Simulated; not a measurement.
## Nudged elastic band of Zr$_{36}$N (part 1 of 3)

System: Zr$_{36}$N (defect cell, 37 atoms in the cell).
Method: DFT PBE, scalar-relativistic, plane waves, PAW, no spin polarisation.

The structure derives from an entry of the Crystallography Open Database. Figures and captions count atoms from 1; the log counts them from 0 in places.

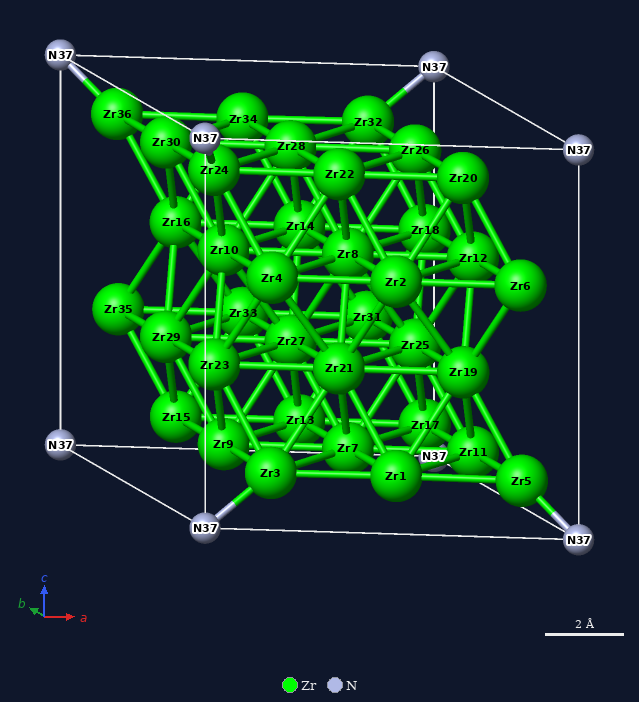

**Figure 1.** The starting structure (ball-and-stick view of the cell of the calculation, seen slightly off an axis; atoms are numbered from 1 in the order of the input). Near neighbours in the crystal (not all of them lie inside the picture): Zr has 12 Zr at 3.17 to 3.26 Å; Zr has 1 N at 2.24 to 2.25 Å and 12 Zr at 3.16 to 3.26 Å; N has 6 Zr at 2.24 to 2.25 Å.

## Input file
```yaml
crystal:
  lattice:
    - [4.8491847848, -8.3990344225, 0.0]
    - [4.8491847848, 8.3990344225, 0.0]
    - [0.0, 0.0, 10.338239858]
  atoms:
    - { symbol: Zr, position: [0.5554924433, 0.1110771464, 0.1263457703] }
    - { symbol: Zr, position: [0.5552455532, 0.1106582919, 0.6250631394] }
    - { symbol: Zr, position: [0.218926517, 0.1095366583, 0.1244582292] }
    - { symbol: Zr, position: [0.2237457979, 0.1119317276, 0.6249191047] }
    - { symbol: Zr, position: [0.8904781279, 0.1095277067, 0.1244630914] }
    - { symbol: Zr, position: [0.8880716643, 0.1119338485, 0.6247355505] }
    - { symbol: Zr, position: [0.5555783246, 0.4444275098, 0.126293231] }
    - { symbol: Zr, position: [0.5553849036, 0.4446309709, 0.6250044842] }
    - { symbol: Zr, position: [0.2230991454, 0.4462779214, 0.126608204] }
    - { symbol: Zr, position: [0.2226314374, 0.4452981325, 0.6248582786] }
    - { symbol: Zr, position: [0.8889085675, 0.4445033318, 0.1263397729] }
    - { symbol: Zr, position: [0.8893200332, 0.4447516445, 0.6250554207] }
    - { symbol: Zr, position: [0.5537242959, 0.7769035102, 0.1266023676] }
    - { symbol: Zr, position: [0.5547211153, 0.777375383, 0.6248704698] }
    - { symbol: Zr, position: [0.2231200738, 0.7768830448, 0.126555898] }
    - { symbol: Zr, position: [0.22252553, 0.7774686649, 0.6249515969] }
    - { symbol: Zr, position: [0.8904741098, 0.7810890625, 0.1244599369] }
    - { symbol: Zr, position: [0.8880741467, 0.7762609407, 0.6249477419] }
    - { symbol: Zr, position: [0.7773603872, 0.2226363927, 0.3751844731] }
    - { symbol: Zr, position: [0.7768500702, 0.2231469314, 0.8734381308] }
    - { symbol: Zr, position: [0.4450398875, 0.222537488, 0.3750990104] }
    - { symbol: Zr, position: [0.4462130708, 0.223132088, 0.873431018] }
    - { symbol: Zr, position: [0.1118579534, 0.2238518303, 0.3750144113] }
    - { symbol: Zr, position: [0.109426124, 0.2190689511, 0.8753678511] }
    - { symbol: Zr, position: [0.7774747639, 0.5549878898, 0.3750857708] }
    - { symbol: Zr, position: [0.7768654596, 0.5537853829, 0.8734326518] }
    - { symbol: Zr, position: [0.4446840019, 0.5553332637, 0.3749888709] }
    - { symbol: Zr, position: [0.4444851637, 0.5555198283, 0.8737326523] }
    - { symbol: Zr, position: [0.1107259556, 0.5554699701, 0.3750495217] }
    - { symbol: Zr, position: [0.1110122492, 0.5555724902, 0.8737874286] }
    - { symbol: Zr, position: [0.776154517, 0.8881503957, 0.3749955158] }
    - { symbol: Zr, position: [0.7809444493, 0.8905898665, 0.8753731042] }
    - { symbol: Zr, position: [0.444528879, 0.8892545444, 0.3750574168] }
    - { symbol: Zr, position: [0.4444247658, 0.8889775547, 0.8737959708] }
    - { symbol: Zr, position: [0.1118663515, 0.8881439411, 0.3748486901] }
    - { symbol: Zr, position: [0.1094176043, 0.8905999674, 0.8753869269] }
    - { symbol: "N", position: [-3.5397e-05, 5.21355e-05, -0.000129782] }
basis:
  ecutwfc: 420
  xc_grid: 2
kpoints:
  mp_grid: { grid: [3, 3, 2], shift: [0.0, 0.0, 0.5] }
hamiltonian:
  xc: pbe
scf:
  occupations: { method: gaussian, width: 0.1 }
output:
  forces: true
neb:
  images: 5
  f_tol: 0.05
  max_iterations: 70
  order_check: false
  final_atoms:
    - { symbol: Zr, position: [0.555439759, 0.1110122492, 0.1237874286] }
    - { symbol: Zr, position: [0.5552559855, 0.1107259556, 0.6250495217] }
    - { symbol: Zr, position: [0.218817637, 0.1094176043, 0.1253869269] }
    - { symbol: Zr, position: [0.2237224104, 0.1118663515, 0.6248486901] }
    - { symbol: Zr, position: [0.8903571729, 0.109426124, 0.1253678511] }
    - { symbol: Zr, position: [0.8880061231, 0.1118579534, 0.6250144113] }
    - { symbol: Zr, position: [0.5554472111, 0.4444247658, 0.1237959708] }
    - { symbol: Zr, position: [0.5552743346, 0.444528879, 0.6250574168] }
    - { symbol: Zr, position: [0.2230809829, 0.4462130708, 0.123431018] }
    - { symbol: Zr, position: [0.2225023995, 0.4450398875, 0.6250990104] }
    - { symbol: Zr, position: [0.8889653354, 0.4444851637, 0.1237326523] }
    - { symbol: Zr, position: [0.8893507382, 0.4446840019, 0.6249888709] }
    - { symbol: Zr, position: [0.5537031387, 0.7768500702, 0.1234381308] }
    - { symbol: Zr, position: [0.5547239945, 0.7773603872, 0.6251844731] }
    - { symbol: Zr, position: [0.2230800767, 0.7768654596, 0.1234326518] }
    - { symbol: Zr, position: [0.2224868741, 0.7774747639, 0.6250857708] }
    - { symbol: Zr, position: [0.8903545828, 0.7809444493, 0.1253731042] }
    - { symbol: Zr, position: [0.8880041212, 0.776154517, 0.6249955158] }
    - { symbol: Zr, position: [0.776821224, 0.2230991454, 0.376608204] }
    - { symbol: Zr, position: [0.7773333049, 0.2226314374, 0.8748582786] }
    - { symbol: Zr, position: [0.446237029, 0.2231200738, 0.376555898] }
    - { symbol: Zr, position: [0.4450568651, 0.22252553, 0.8749515969] }
    - { symbol: Zr, position: [0.1093898587, 0.218926517, 0.3744582292] }
    - { symbol: Zr, position: [0.1118140703, 0.2237457979, 0.8749191047] }
    - { symbol: Zr, position: [0.7768207857, 0.5537242959, 0.3766023676] }
    - { symbol: Zr, position: [0.7773457323, 0.5547211153, 0.8748704698] }
    - { symbol: Zr, position: [0.4444152969, 0.5554924433, 0.3763457703] }
    - { symbol: Zr, position: [0.4445872613, 0.5552455532, 0.8750631394] }
    - { symbol: Zr, position: [0.1111508148, 0.5555783246, 0.376293231] }
    - { symbol: Zr, position: [0.1107539327, 0.5553849036, 0.8750044842] }
    - { symbol: Zr, position: [0.7809504211, 0.8904781279, 0.3744630914] }
    - { symbol: Zr, position: [0.7761378158, 0.8880716643, 0.8747355505] }
    - { symbol: Zr, position: [0.4444052357, 0.8889085675, 0.3763397729] }
    - { symbol: Zr, position: [0.4445683887, 0.8893200332, 0.8750554207] }
    - { symbol: Zr, position: [0.1093850472, 0.8904741098, 0.3744599369] }
    - { symbol: Zr, position: [0.1118132059, 0.8880741467, 0.8749477419] }
    - { symbol: "N", position: [-8.75324e-05, -3.5397e-05, 0.249870218] }
```

Launch command:
```bash
dft run input.yaml --threads 4 --pin off --max-ram 10240MiB --backend cpu --events-out ev --progress --plain --runs-dir out
```

## Output
```
Warning: neb: disabling space-group detection — the band's intermediate images generally break the endpoint symmetry, so no spatial operation reduces the k-mesh or symmetrises the density, except that a semilocal band can use its path's symmetry ahead of convergence; time reversal is kept, so that k and −k are solved as one point where they differ and the mesh holds both, and exact exchange and, on two spinor components, a DFT+U term hold to it where the run has them: on two components no moment then forms, and a state that bears one, which a typed moment (crystal.atoms[].spin; refused beside efield: under a hybrid functional) reaches, can lie lower, under hf by electronvolts; crystal.symmetry.detect: false (a key that needs symmetry detection or time reversal refuses this as the deck is read) with time_reversal: false beside it drops time reversal too
Engine: dft, x86_64-unknown-linux-gnu
Pseudopotentials: kind: paw
Pseudopotential: Zr, paw, valence charge 12, recommended cutoff 420 eV (normal), Zr.paw
Pseudopotential: N, paw, valence charge 5, recommended cutoff 420 eV (normal), N.paw
Functional definition: PBE
  parameter kappa = 0.804
  parameter beta = 0.06672455060314922
  exchange = pbe_x(kappa = kappa, mu = beta*pi^2/3)
  correlation = pbe_c(beta = beta)
NEB image 0
Crystal: 37 atoms, lattice volume = 842.121 Å³
Basis set: ecut = 420 eV, 16463 PW (Γ), exchange–correlation on 144×144×144 points (8 copies of the dense FFT grid, shifted against one another)
Bands: 263, of which v1, the nominal top of the filled ones, is band 219 counted from 1 (218 counted from 0)
Symmetry: 1 space group operations
k-points: 9 of 18 (time reversal used)
Non-local potential: Zr, projectors of the file, l = 0: 3, l = 1: 2, l = 2: 2, l = 3: 2
Non-local potential: N, projectors of the file, l = 0: 2, l = 1: 2, l = 2: 1
PAW form: soft (Blöchl's): semilocal exchange-correlation on the pseudo side does not see the compensation charge
PAW one-centre angular grid: Zr, 590 points (default); XC on 64 Gauss nodes
PAW one-centre angular grid: N, 110 points (default); XC on 64 Gauss nodes
Initial density: superposition of atomic densities (neutral atoms: chi_scale 0, normalization atom), corrected by the library's trained network
Initial wavefunctions: pseudopotential atomic-orbital guess
Functional: x = pbe(κ = 0.804, μ = 0.2195149727645171), c = pbe(β = 0.06672455060314922)
SCF iter   1: F=—  HF=-151005.969838 eV  |F-HF|=—  |Δ(HF+E_count)|=         —  Δρ=5.10e-3  dr2=1.31e0  ethr=1.77e-3  ⟨swp⟩=6.9  Hψ=9905  notcnv=0
preconditioner: auto → Kerker (q_TF=auto, 2.446 Å⁻¹)  [metal: Δε(μ)=0.021 eV  Ē_g=2.793 eV  σ=0.100 eV  W_gap=0.12  n_scr=212 (ndim 8)  ℏωp=15.6 eV  f_vac=0.000  D(μ)=22.99/eV (n_scr^D=144)]
SCF iter   2: F=—  HF=-151005.919187 eV  |F-HF|=—  |Δ(HF+E_count)|=   5.07e-2  Δρ=2.33e-3  dr2=7.55e-2  ethr=2.99e-4  ⟨swp⟩=2.0  Hψ=2754  notcnv=0
SCF iter   3: F=—  HF=-151005.917344 eV  |F-HF|=—  |Δ(HF+E_count)|=   1.84e-3  Δρ=1.05e-3  dr2=1.13e-2  ethr=1.73e-5  ⟨swp⟩=2.0  Hψ=2851  notcnv=0
SCF iter   4: F=—  HF=-151005.917037 eV  |F-HF|=—  |Δ(HF+E_count)|=   3.08e-4  Δρ=3.80e-4  dr2=1.90e-3  ethr=2.59e-6  ⟨swp⟩=2.0  Hψ=2870  notcnv=0
SCF iter   5: F=—  HF=-151005.916763 eV  |F-HF|=—  |Δ(HF+E_count)|=   2.73e-4  Δρ=9.87e-5  dr2=7.99e-5  ethr=4.34e-7  ⟨swp⟩=2.0  Hψ=2863  notcnv=0
SCF iter   6: F=—  HF=-151005.916513 eV  |F-HF|=—  |Δ(HF+E_count)|=   2.50e-4  Δρ=2.28e-5  dr2=7.86e-6  ethr=1.83e-8  ⟨swp⟩=2.0  Hψ=4335  notcnv=0
SCF iter   7: F=—  HF=-151005.916514 eV  |F-HF|=—  |Δ(HF+E_count)|=   7.54e-8  Δρ=7.67e-6  dr2=1.21e-6  ethr=1.80e-9  ⟨swp⟩=2.0  Hψ=3038  notcnv=0
SCF iter   8: F=-151005.916513 eV  HF=-151005.916514 eV  |F-HF|=5.10e-8  |Δ(HF+E_count)|=   5.30e-9  Δρ=1.86e-6  dr2=7.01e-8  ethr=2.29e-11  ⟨swp⟩=3.0  Hψ=7860  notcnv=0
SCF 1 converged in 8 iterations: F = -151005.916513 eV  dr2 = 7.01e-8
  greatest PAW one-centre occupation: 0.996 electrons in one spin orbital (limit 2), on the Zr atom at site 15 (counted from 0), in its partial waves of l = 0
NSCF: frozen V_eff on 9 k-points
NEB image 6
SCF iter   1: F=—  HF=-151005.973916 eV  |F-HF|=—  |Δ(HF+E_count)|=         —  Δρ=5.12e-3  dr2=1.30e0  ethr=1.77e-3  ⟨swp⟩=7.4  Hψ=9763  notcnv=0
preconditioner: auto → Kerker (q_TF=auto, 2.446 Å⁻¹)  [metal: Δε(μ)=0.022 eV  Ē_g=2.793 eV  σ=0.100 eV  W_gap=0.12  n_scr=212 (ndim 8)  ℏωp=15.6 eV  f_vac=0.000  D(μ)=22.94/eV (n_scr^D=144)]
SCF iter   2: F=—  HF=-151005.919049 eV  |F-HF|=—  |Δ(HF+E_count)|=   5.49e-2  Δρ=2.31e-3  dr2=7.54e-2  ethr=2.99e-4  ⟨swp⟩=2.0  Hψ=2754  notcnv=0
SCF iter   3: F=—  HF=-151005.917318 eV  |F-HF|=—  |Δ(HF+E_count)|=   1.73e-3  Δρ=1.03e-3  dr2=1.11e-2  ethr=1.73e-5  ⟨swp⟩=2.0  Hψ=2857  notcnv=0
SCF iter   4: F=—  HF=-151005.917029 eV  |F-HF|=—  |Δ(HF+E_count)|=   2.89e-4  Δρ=3.78e-4  dr2=1.82e-3  ethr=2.53e-6  ⟨swp⟩=2.0  Hψ=2866  notcnv=0
SCF iter   5: F=—  HF=-151005.916754 eV  |F-HF|=—  |Δ(HF+E_count)|=   2.74e-4  Δρ=9.71e-5  dr2=7.69e-5  ethr=4.17e-7  ⟨swp⟩=2.0  Hψ=2869  notcnv=0
SCF iter   6: F=—  HF=-151005.916514 eV  |F-HF|=—  |Δ(HF+E_count)|=   2.41e-4  Δρ=2.28e-5  dr2=9.51e-6  ethr=1.76e-8  ⟨swp⟩=2.0  Hψ=4049  notcnv=0
SCF iter   7: F=—  HF=-151005.916514 eV  |F-HF|=—  |Δ(HF+E_count)|=   1.44e-7  Δρ=7.84e-6  dr2=1.15e-6  ethr=2.18e-9  ⟨swp⟩=2.0  Hψ=3186  notcnv=0
SCF iter   8: F=-151005.916513 eV  HF=-151005.916514 eV  |F-HF|=4.39e-8  |Δ(HF+E_count)|=   1.32e-8  Δρ=1.82e-6  dr2=6.14e-8  ethr=2.29e-11  ⟨swp⟩=3.0  Hψ=8321  notcnv=0
SCF 2 converged in 8 iterations: F = -151005.916513 eV  dr2 = 6.14e-8
[... from here on the iterations of each SCF are left out, up to the last one ...]
NSCF: frozen V_eff on 9 k-points
NEB end point (image 0): max|allowed force component| = 1.229e-2 eV/Å (the criterion of neb.relax_end_points is 1.000e-2)
NEB end point (image 6): max|allowed force component| = 1.228e-2 eV/Å (the criterion of neb.relax_end_points is 1.000e-2)
NEB image 1
preconditioner: auto → Kerker (q_TF=auto, 2.446 Å⁻¹)  [metal: Δε(μ)=0.021 eV  Ē_g=2.796 eV  σ=0.100 eV  W_gap=0.12  n_scr=212 (ndim 8)  ℏωp=15.6 eV  f_vac=0.000  D(μ)=23.51/eV (n_scr^D=162)]
SCF 3 converged in 9 iterations: F = -151004.937679 eV  dr2 = 2.53e-8
NEB image 2
preconditioner: auto → Kerker (q_TF=auto, 2.446 Å⁻¹)  [metal: Δε(μ)=0.069 eV  Ē_g=2.796 eV  σ=0.100 eV  W_gap=0.35  n_scr=212 (ndim 8)  ℏωp=15.6 eV  f_vac=0.000  D(μ)=25.81/eV (n_scr^D=198)]
SCF 4 converged in 9 iterations: F = -151002.631458 eV  dr2 = 2.08e-8
NEB image 3
preconditioner: auto → Kerker (q_TF=auto, 2.446 Å⁻¹)  [metal: Δε(μ)=0.047 eV  Ē_g=2.796 eV  σ=0.100 eV  W_gap=0.26  n_scr=212 (ndim 8)  ℏωp=15.6 eV  f_vac=0.000  D(μ)=30.26/eV (n_scr^D=224)]
SCF 5 converged in 9 iterations: F = -151001.192130 eV  dr2 = 2.01e-8
NEB image 4
preconditioner: auto → Kerker (q_TF=auto, 2.446 Å⁻¹)  [metal: Δε(μ)=0.069 eV  Ē_g=2.796 eV  σ=0.100 eV  W_gap=0.35  n_scr=212 (ndim 8)  ℏωp=15.6 eV  f_vac=0.000  D(μ)=25.84/eV (n_scr^D=198)]
SCF 6 converged in 9 iterations: F = -151002.626358 eV  dr2 = 2.03e-8
NEB image 5
preconditioner: auto → Kerker (q_TF=auto, 2.446 Å⁻¹)  [metal: Δε(μ)=0.021 eV  Ē_g=2.797 eV  σ=0.100 eV  W_gap=0.12  n_scr=212 (ndim 8)  ℏωp=15.6 eV  f_vac=0.000  D(μ)=23.51/eV (n_scr^D=162)]
SCF 7 converged in 9 iterations: F = -151004.933976 eV  dr2 = 2.54e-8
NEB iter   1: max|band force component| = 4.901e0 eV/Å  barrier→ = 4.7244 eV  barrier← = 4.7244 eV  Δτ_max = 0.1455 Å  (61 SCF iters)
NEB image 1
Initial density: handed on by an earlier stage of this run
Initial wavefunctions: those handed on with the density
preconditioner: auto → Kerker (q_TF=auto, 2.446 Å⁻¹)  [metal: Δε(μ)=0.030 eV  Ē_g=2.761 eV  σ=0.100 eV  W_gap=0.17  n_scr=212 (ndim 8)  ℏωp=15.6 eV  f_vac=0.000  D(μ)=25.10/eV (n_scr^D=162)]
SCF 8 converged in 9 iterations: F = -151005.144689 eV  dr2 = 9.70e-8
NEB image 2
preconditioner: auto → Kerker (q_TF=auto, 2.446 Å⁻¹)  [metal: Δε(μ)=0.047 eV  Ē_g=2.741 eV  σ=0.100 eV  W_gap=0.25  n_scr=212 (ndim 8)  ℏωp=15.6 eV  f_vac=0.000  D(μ)=34.76/eV (n_scr^D=290)]
SCF 9 converged in 10 iterations: F = -151003.305382 eV  dr2 = 2.38e-8
NEB image 3
preconditioner: auto → Kerker (q_TF=auto, 2.446 Å⁻¹)  [metal: Δε(μ)=0.049 eV  Ē_g=2.736 eV  σ=0.100 eV  W_gap=0.27  n_scr=212 (ndim 8)  ℏωp=15.6 eV  f_vac=0.000  D(μ)=47.01/eV (n_scr^D=454)]
SCF 10 converged in 10 iterations: F = -151002.072597 eV  dr2 = 8.90e-8
NEB image 4
preconditioner: auto → Kerker (q_TF=auto, 2.446 Å⁻¹)  [metal: Δε(μ)=0.047 eV  Ē_g=2.741 eV  σ=0.100 eV  W_gap=0.25  n_scr=212 (ndim 8)  ℏωp=15.6 eV  f_vac=0.000  D(μ)=34.90/eV (n_scr^D=290)]
SCF 11 converged in 10 iterations: F = -151003.292553 eV  dr2 = 2.40e-8
NEB image 5
preconditioner: auto → Kerker (q_TF=auto, 2.446 Å⁻¹)  [metal: Δε(μ)=0.030 eV  Ē_g=2.761 eV  σ=0.100 eV  W_gap=0.17  n_scr=212 (ndim 8)  ℏωp=15.6 eV  f_vac=0.000  D(μ)=25.12/eV (n_scr^D=186)]
SCF 12 converged in 9 iterations: F = -151005.133225 eV  dr2 = 7.20e-8
NEB iter   2: max|band force component| = 6.697e-1 eV/Å  barrier→ = 3.8439 eV  barrier← = 3.8439 eV  Δτ_max = 0.0871 Å  (48 SCF iters)
[... from here on the SCF iterations and repeated set-up lines of each step are left out, up to the last step ...]
NEB image 1
SCF 13 converged in 8 iterations: F = -151005.253125 eV  dr2 = 7.41e-8
NEB image 2
SCF 14 converged in 9 iterations: F = -151003.489086 eV  dr2 = 3.74e-8
NEB image 3
SCF 15 converged in 9 iterations: F = -151002.304627 eV  dr2 = 4.98e-8
NEB image 4
SCF 16 converged in 9 iterations: F = -151003.472341 eV  dr2 = 3.77e-8
NEB image 5
SCF 17 converged in 8 iterations: F = -151005.239987 eV  dr2 = 7.49e-8
NEB iter   3: max|band force component| = 3.014e-1 eV/Å  barrier→ = 3.6119 eV  barrier← = 3.6119 eV  CI = image 3  Δτ_max = 0.0136 Å  (43 SCF iters)
NEB image 1
SCF 18 converged in 7 iterations: F = -151005.261914 eV  dr2 = 1.79e-8
NEB image 2
SCF 19 converged in 7 iterations: F = -151003.492587 eV  dr2 = 9.04e-8
NEB image 3
SCF 20 converged in 8 iterations: F = -151002.317489 eV  dr2 = 4.66e-8
NEB image 4
SCF 21 converged in 7 iterations: F = -151003.484730 eV  dr2 = 8.81e-8
NEB image 5
SCF 22 converged in 7 iterations: F = -151005.251897 eV  dr2 = 1.84e-8
NEB iter   4: max|band force component| = 8.416e-2 eV/Å  barrier→ = 3.5990 eV  barrier← = 3.5990 eV  CI = image 3  Δτ_max = 0.0041 Å  (36 SCF iters)
```

Timing: the PBE path search behind this (37 atoms in its input) needed 22 min on 4 threads of Intel Xeon Platinum 8488C (Sapphire Rapids), with a peak memory of 8.1 GiB. The host was shared with other jobs. The program was a development build.
